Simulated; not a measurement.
Below: the vibrational modes at Γ of CoH (Fm-3m), space group Fm-3m.

Computed with an electronic-structure code: DFT PBEsol, scalar-relativistic, plane waves, norm-conserving pseudopotentials. Settings: cutoff 1306.15 eV, 20×20×20 k-mesh, Gaussian occupations, smearing width 0.15 eV, collinear spin, starting moments 1.24 0 μB. The run is spin-polarised, with a total moment of 1.14 μB a cell (absolute 1.25). The ferromagnetic order comes from parallel starting moments and need not be the ground state. With no gap, or one that is small against the smearing, the frequencies hang on the k mesh and the smearing, most of all near Kohn anomalies.

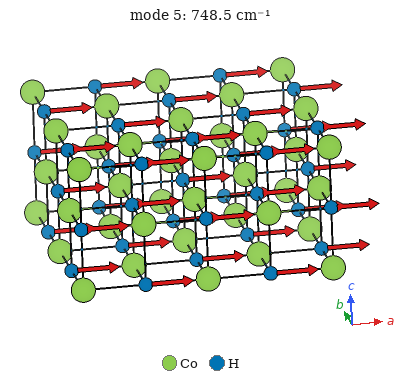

Displacement patterns of mode 5 at Γ; arrows are exaggerated. 2×2×1 conventional cells are drawn. Some periodic images of atoms are drawn too.

Read off the main features.

The highest mode in this list at Γ, 748.5 cm⁻¹, is mostly motion of H (98 % of the kinetic energy). 2 atoms give 6 modes, of which three are translations at zero and 3 are optical. In the optical mode the centre of mass rests, so H takes the share M(Co)/(M(H) + M(Co)) = 98 % of the kinetic energy.

Patterns of degenerate modes are one choice out of their space. The modes at Γ (shares of kinetic energy by element, %):

```tsv
mode	frequency (cm⁻¹)	symmetry	Co %	H %
1	0.0	acoustic	98	2
2	0.0	acoustic	98	2
3	0.0	acoustic	98	2
4	748.5	T1u	2	98
5	748.5	T1u	2	98
6	748.5	T1u	2	98
```

Run time: 48 s on 4 threads of Arm Neoverse V2, shared host (DFPT phonons, PBEsol, spin-polarised, CoH, 2 atoms, k-mesh 20×20×20, cutoff 1306.1 eV).

[Logs are printed without paths, hosts, clocks, repeated set-up lines and the standing remarks that a program may print on its own settings, such as how far it seeks lower states.]

[Hosts, paths, dates, database ids (printed as entryN), source tags and the programs' standing remarks are cut or masked in the printed files.]
